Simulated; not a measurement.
# B₆As: crystal structure

B₆As in the trigonal space group R3̄m, with a = 6.132 Å and c = 11.896 Å. This is the relaxed structure, by r²SCAN.

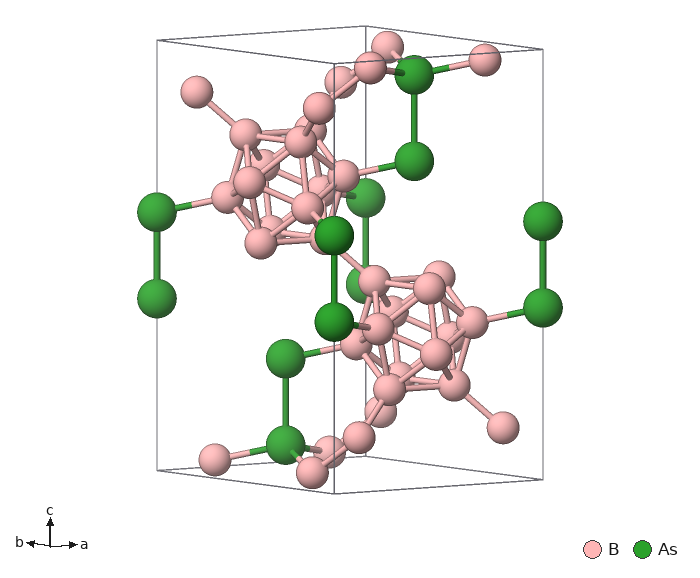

The frame is the conventional cell.

Of the 36 B atoms in the cell, 18 have six B neighbours, four at 1.77–1.81 Å and two at 1.90 Å. The other 18 have five B and one As neighbours, five at 1.73–1.81 Å and one at 2.00 Å. Around each As lie three B and one As, at the corners of a distorted tetrahedron, three at 2.00 Å and one at 2.39 Å. The bonds link all atoms into one three-dimensional net.

With 6 formula units in a cell of 387.4 Å³ the density is 3.59 g/cm³.

The run (cell relaxation, r2SCAN, B6As, 14 atoms, k-mesh 6×6×6, cutoff 500 eV) took 56 s on 1 thread of Arm Neoverse V2, shared host.
